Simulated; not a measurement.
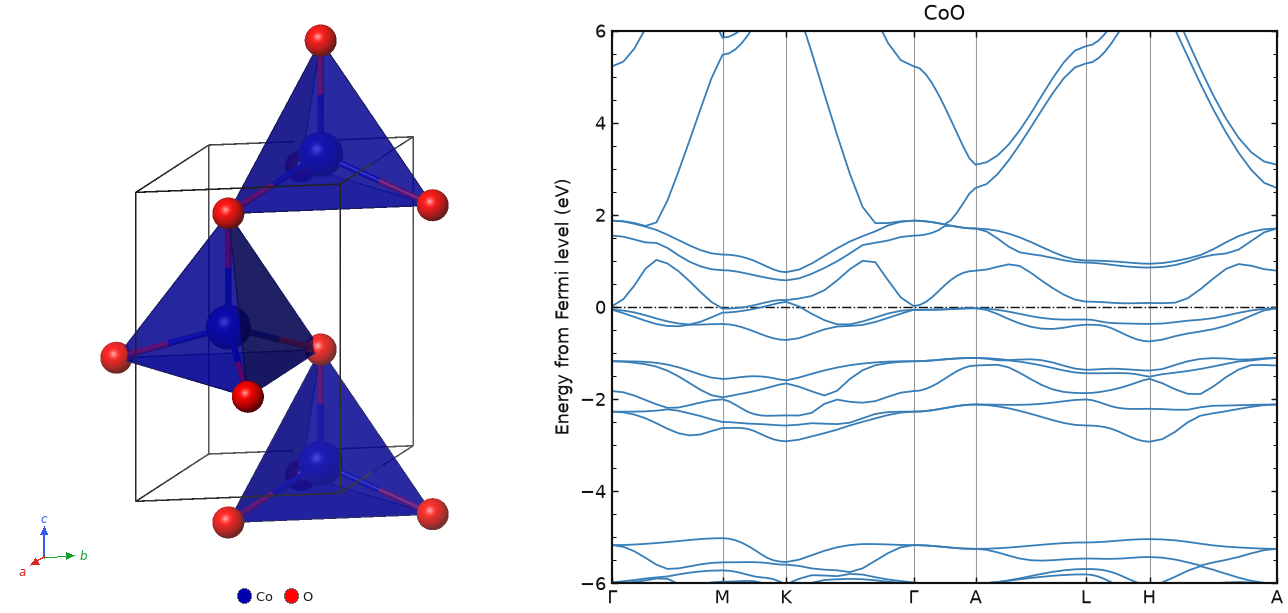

Band structure, beside the structure. Energies are counted from the Fermi level. The path runs straight from each named point to the next.

System: CoO, space group P3m1, 4 atoms in the cell, strain z fixed volume of −0.04.

```
Co O
1.0
     3.26358    0.00000    0.00000
    -1.63179    2.82635    0.00000
     0.00000    0.00000    5.01956
Co O
2 2
Direct
  0.33333 0.66667 0.50336
  0.00000 0.00000 0.00347
  0.33333 0.66667 0.87156
  0.00000 0.00000 0.37161
```

Computed with an electronic-structure code: PBEsol, all-electron LAPW, collinear spin, no spin-orbit coupling, 10×10×5 k mesh, Fermi-Dirac smearing of 0.05 eV.

### Does this material conduct, going by its bands?

A metal: bands cross the Fermi level along this path.

### By band count a gap could open at this filling. What closes it?

The last band that the electron count would fill rises to 0.11 eV above the Fermi level at K, leaving holes there, and the next band dips to 0.04 eV below it at M, holding electrons: an overlap of 0.15 eV.

### The run is spin-polarised and the atoms carry moments, yet one set of bands shows. Why?

The order is antiferromagnetic: the moments cancel, and along this path the two spins have the same bands.

The run ends antiferromagnetic, with site moments up to 2.18 μB. Semilocal functionals often make such compounds metallic where correlation or magnetic order opens a gap, which also shifts bond lengths. The magnetic state is the one that this start led to; another may lie lower. The cell is at −8 GPa in this functional. Most measured crystals of this composition in the Crystallography Open Database have another space group (No. 225). Bands are joined in order of energy, so crossings between the computed points show as kinks or gaps.

Time and hardware: the PBEsol band structure behind this (4 atoms in its input) took 94 s on 4 threads of Arm Neoverse V2, with a peak memory of 0.76 GiB. Launch command: `dft run input.yaml --threads 4 --pin off --max-ram 12288MiB --backend cpu --events-out ev --progress --plain --runs-dir out`. The host was shared, so the time is rough. The program was a development build.
